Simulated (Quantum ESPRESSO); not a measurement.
# Infrared lines of LiH

LiH (space group Fm3̄m, No. 225), a = 3.909 Å. Zone-centre modes computed with LDA in Quantum ESPRESSO (a plane-wave cutoff of 1007 eV and 12 × 12 × 12 k-points), at the computed lattice constants. Each line is drawn with a width of 6 cm⁻¹, chosen for the plot; the lines are those of transverse modes, and the longitudinal ones of polar modes lie higher.

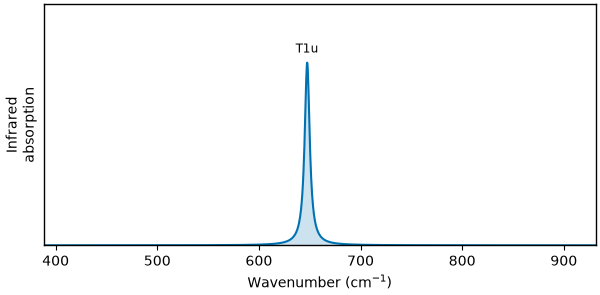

With two atoms in the primitive cell there are 3 optical modes. The two transverse ones lie at 647.5 cm⁻¹; the longitudinal one is lifted by its electric field.

Wall times in the study that this comes from, which may hold more runs than are used here (LDA, LiH, 2 atoms, k-mesh 12×12×12, cutoff 74 Ry), on shared hosts:

| program | run | hardware | wall time |
| --- | --- | --- | --- |
| Quantum ESPRESSO's pw.x | SCF | 4 MPI ranks of Arm Neoverse V1 | 1.8 s |
| Quantum ESPRESSO's ph.x | phonons by linear response | 4 MPI ranks of Arm Neoverse V1 | 13 s |
| Quantum ESPRESSO's dynmat.x | zone-centre modes, IR and Raman | 1 thread of Arm Neoverse V1 | 0.47 s |

Each time is that of one step. Some steps read the files of earlier runs, which need not all be listed here.

[This study's Quantum ESPRESSO runs used version 7.5.]
